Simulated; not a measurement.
**Run report: Cu2Se, single-point calculation**

System: Cu2Se (3 atoms in the cell).
Method: DFT PBE, scalar-relativistic, plane waves, PAW, no spin polarisation.

The structure derives from a Materials Project entry. Figures and captions count atoms from 1; the log counts them from 0 in places.

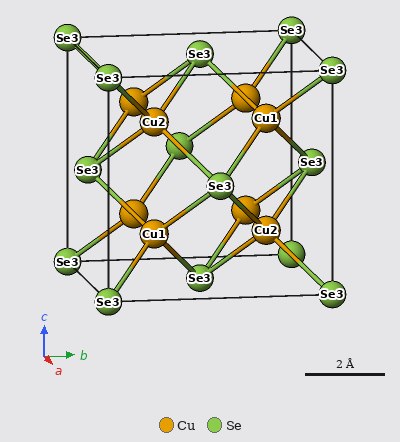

**Figure 1.** The input geometry (ball-and-stick view of the cell 4 times as large as that of the calculation, set on its symmetry axes, seen slightly off an axis; atoms are numbered from 1 in the order of the input). Near neighbours in the crystal (not all of them lie inside the picture): Cu has 4 Se at 2.51 Å; Se has 8 Cu at 2.51 Å.

## Input file
```yaml
crystal:
  lattice:
    - [0.0, 2.901009, 2.901009]
    - [2.901009, 0.0, 2.901009]
    - [2.901009, 2.901009, 0.0]
  atoms:
    - { symbol: Cu, position: [0.75, 0.75, 0.75] }
    - { symbol: Cu, position: [0.25, 0.25, 0.25] }
    - { symbol: Se, position: [0.0, 0.0, 0.0] }
basis:
  ecutwfc: 420
kpoints:
  mp_grid: { grid: [6, 6, 6] }
hamiltonian:
  xc: pbe
scf:
  occupations: { method: gaussian, width: 0.1 }
output:
  forces: true
  stress: true
  eigenvalues: true
```

Hardware: 1 thread of Intel Xeon (Granite Rapids), 64 GiB of memory available, shared host.

Launched with:
```bash
dft run input.yaml --threads 1 --pin off --max-ram 2560MiB --backend cpu --events-out ev --progress --plain --runs-dir out
```

## The program's output
```
Engine: dft, x86_64-unknown-linux-gnu
Pseudopotentials: kind: paw
Pseudopotential: Cu, paw, valence charge 19, recommended cutoff 420 eV (normal), Cu.paw
Pseudopotential: Se, paw, valence charge 16, recommended cutoff 420 eV (normal), Se.paw
Functional definition: PBE
  parameter kappa = 0.804
  parameter beta = 0.06672455060314922
  exchange = pbe_x(kappa = kappa, mu = beta*pi^2/3)
  correlation = pbe_c(beta = beta)
Crystal: 3 atoms, lattice volume = 48.829 Å³
Basis set: ecut = 420 eV, 941 PW (Γ), exchange–correlation on 60×60×60 points (8 copies of the dense FFT grid, shifted against one another)
Bands: 33, of which v1, the nominal top of the filled ones, is band 27 counted from 1 (26 counted from 0)
Symmetry: 48 space group operations
Space group: Fm-3m (ITA 225), of the structure as read, at distance tolerance 3.7e-5 Å
k-points: 16 of 216
Non-local potential: Cu, projectors of the file, l = 0: 3, l = 1: 2, l = 2: 3, l = 3: 1
Non-local potential: Se, projectors of the file, l = 0: 2, l = 1: 2, l = 2: 3, l = 3: 1
PAW form: soft (Blöchl's): semilocal exchange-correlation on the pseudo side does not see the compensation charge
PAW one-centre angular grid: Cu, 590 points (default); XC on 64 Gauss nodes
PAW one-centre angular grid: Se, 590 points (default); XC on 64 Gauss nodes
Initial density: superposition of atomic densities (neutral atoms: chi_scale 0, normalization atom), corrected by the library's trained network
Initial wavefunctions: pseudopotential atomic-orbital guess
Functional: x = pbe(κ = 0.804, μ = 0.2195149727645171), c = pbe(β = 0.06672455060314922)
SCF iter   1: F=—  HF=-18719.324542 eV  |F-HF|=—  |Δ(HF+E_count)|=         —  Δρ=2.08e-3  dr2=1.70e-3  ethr=1.77e-3  ⟨swp⟩=5.0  Hψ=1812  notcnv=0  defer=2
preconditioner: auto → none  [insulator: Δε(μ)=0.263 eV  Ē_g=9.504 eV  σ=0.100 eV  W_gap=0.61  n_scr=14 (ndim 8)  ℏωp=28.1 eV  f_vac=0.081  D(μ)=0.37/eV (n_scr^D=0)  ε∞_Penn≈9.8]
SCF iter   2: F=—  HF=-18719.325143 eV  |F-HF|=—  |Δ(HF+E_count)|=   6.01e-4  Δρ=3.14e-3  dr2=2.87e-3  ethr=3.15e-6  ⟨swp⟩=2.4  Hψ=1119  notcnv=0  defer=2
SCF iter   3: F=—  HF=-18719.324575 eV  |F-HF|=—  |Δ(HF+E_count)|=   5.68e-4  Δρ=7.55e-4  dr2=1.64e-4  ethr=3.15e-6  ⟨swp⟩=2.2  Hψ=748  notcnv=0  defer=2
SCF iter   4: F=—  HF=-18719.324602 eV  |F-HF|=—  |Δ(HF+E_count)|=   2.77e-5  Δρ=1.51e-4  dr2=7.46e-6  ethr=3.04e-7  ⟨swp⟩=2.0  Hψ=713  notcnv=0
automatic band count: iteration 4 solves 32 bands in place of 33: the levels show a gap, and the empty bands left out lie too high to hold charge; the band table lists the bands solved (type scf.n_extra_bands for more)
SCF iter   5: F=—  HF=-18719.324618 eV  |F-HF|=—  |Δ(HF+E_count)|=   1.60e-5  Δρ=2.14e-5  dr2=2.55e-7  ethr=1.38e-8  ⟨swp⟩=2.0  Hψ=733  notcnv=0
SCF iter   6: F=-18719.324619 eV  HF=-18719.324619 eV  |F-HF|=4.59e-8  |Δ(HF+E_count)|=   6.09e-7  Δρ=7.00e-6  dr2=2.07e-8  ethr=1.85e-10  ⟨swp⟩=5.6  Hψ=2128  notcnv=0
SCF 1 converged in 6 iterations: F = -18719.324619 eV  dr2 = 2.07e-8
  greatest PAW one-centre occupation: 1.000 electrons in one spin orbital (limit 2), on the Cu atom at site 1 (counted from 0), in its partial waves of l = 0
SCF converged after 6 iterations
Free energy (F): -18719.324619 eV
Harris-Foulkes:  -18719.324619 eV  (|F-HF|=4.59e-8)
Internal energy: -18719.322696 eV  (E = F + TS)
E sigma→0 (E₀):  -18719.323657 eV
Entropy (-TS):   -0.001923 eV (-0.641 meV/atom)
Fermi energy:    13.090106 eV
--- Per-component energies (eV) ---
  E_band       = -1185.574211
  E_kinetic    = 720.077496
  E_local      = -11651.712197  (includes V_loc(G=0)·N_el)
  E_nonlocal   = 208.197222
  E_hartree    = 5293.481741
  E_xc         = -280.605676
  E_vxc        = -325.830618  (∫ρ·V_xc dr)
  E_paw        = -5258.072732  (= ΣΔE_a)
  E_vpaw       = -723.271459  (= ΣTr[D̂ρ^β])
  E_aug_tail   = 0.000065  (compensation charges beyond the density's cutoff)
  E_ewald      = -7750.688615
  E_smearing   = -0.001923  (= −TS)
  E_closure    = 0.000000  (closes the sum)
  Σ components = -18719.324619   (vs F -18719.324619, Δ=0.00e0)
--- Forces (eV/Å), atoms counted from 1 ---
  atom   1  Cu     0.00000000     0.00000000    -0.00000000
  atom   2  Cu     0.00000000     0.00000000    -0.00000000
  atom   3  Se    -0.00000000    -0.00000000    -0.00000000
  max |Σ_I F_I| component: 1.62e-17 eV/Å
--- Stress (GPa, compression-positive) ---
        1.471661      -0.000000       0.000000
       -0.000000       1.471661      -0.000000
        0.000000      -0.000000       1.471661
  P = ⅓ Tr σ = 1.4717 GPa (14.717 kbar)
--- Band table (eV; the first three rows and the last of 16) ---
  k-point 0: bands = ["-99.3983", "-99.3962", "-56.8089", "-56.8089", "-56.8089", "-56.7986", "-56.7986", "-56.7986", "-35.8511", "-35.8511", "-35.8511", "-35.8456", "-35.8456", "-2.2319", "7.7763", "7.7763", "7.7763", "9.4829", "9.4829", "10.6818", "10.6818", "10.6818", "11.0675", "11.0675", "11.8909", "13.1121", "13.1121", "13.1121", "16.1696", "16.1696", "16.1696", "19.9000"]
  k-point 1: bands = ["-99.3982", "-99.3964", "-56.8082", "-56.8082", "-56.8082", "-56.7993", "-56.7993", "-56.7993", "-35.8512", "-35.8511", "-35.8511", "-35.8456", "-35.8456", "-2.0643", "7.2206", "7.8216", "7.8216", "9.5615", "9.5615", "10.5591", "10.6053", "10.6053", "10.9134", "10.9134", "11.5540", "12.8511", "12.8511", "13.2362", "16.2450", "16.7760", "16.7760", "20.9398"]
  k-point 2: bands = ["-99.3978", "-99.3967", "-56.8064", "-56.8063", "-56.8063", "-56.8013", "-56.8012", "-56.8012", "-35.8512", "-35.8511", "-35.8511", "-35.8456", "-35.8456", "-1.6883", "6.2178", "7.9155", "7.9155", "9.7929", "9.7929", "10.3131", "10.3969", "10.3969", "10.5801", "10.5801", "10.8065", "12.5582", "12.5582", "13.2115", "17.3300", "17.3300", "17.9264", "20.4626"]
  k-point 15: bands = ["-99.3974", "-99.3971", "-56.8107", "-56.8102", "-56.8069", "-56.8007", "-56.7974", "-56.7970", "-35.8513", "-35.8511", "-35.8510", "-35.8456", "-35.8455", "-1.2146", "6.0498", "7.1571", "7.9352", "9.6567", "9.7666", "9.8019", "10.3007", "10.4229", "10.4392", "10.5948", "10.6454", "11.2281", "11.2533", "15.8026", "15.8220", "18.6747", "18.9615", "22.3929"]
```

## Key numbers

- outcome: converged
- space group (tolerance 0.01 Å): Fm-3m (225)
- electrons treated: 54
- free energy: −18719.3246 eV
- Fermi energy: 13.090 eV
- gap on the k-point mesh: none (metallic)
- pressure: 1.47 GPa
- largest force (length of the vector): under 0.001 eV/Å
- wall time: 0.9 s
- peak memory: 0.35 GiB
